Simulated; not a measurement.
# Na vacancy in Na₂MoO₄: how the atoms around it move

A Na vacancy in Na₂MoO₄, a crystal with space group Fd3̄m: neutral, in a supercell of 55 atoms whose total spin moment was set to 1 μB. The atoms were relaxed with PBEsol.

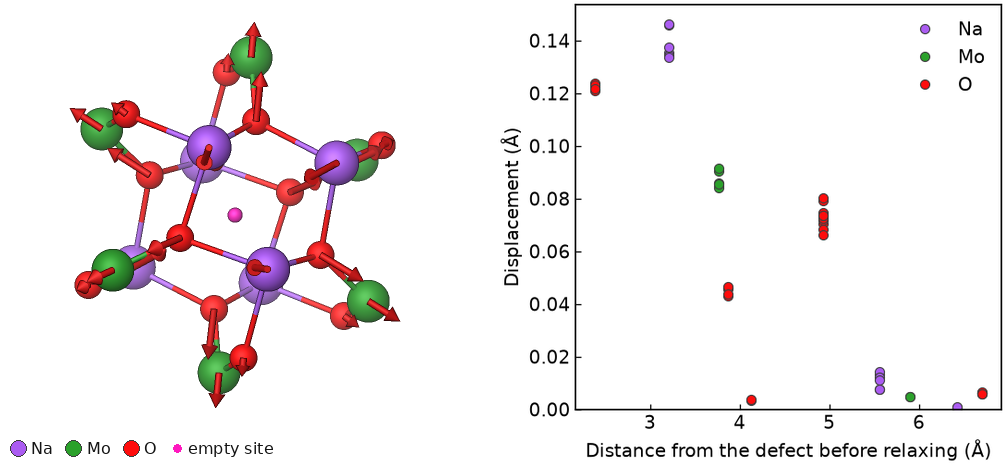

Left: the surroundings of the defect before relaxing, with arrows 10 times as long as the displacements. Right: how far each atom moves.

The nearest neighbours of the empty site are six O. Their distance from it grows from 2.39 to 2.51 Å on average. The largest displacement is 0.15 Å; beyond 4.5 Å, half the shortest distance between a defect and its periodic image, no atom moves by more than 0.09 Å.

Cost of the run (relaxation of atoms, PBEsol, spin-polarised, Na15Mo8O32, 55 atoms, k-mesh 1×1×1, cutoff 420 eV): 4.4 min of wall time on 4 threads of Arm Neoverse V1, shared host.
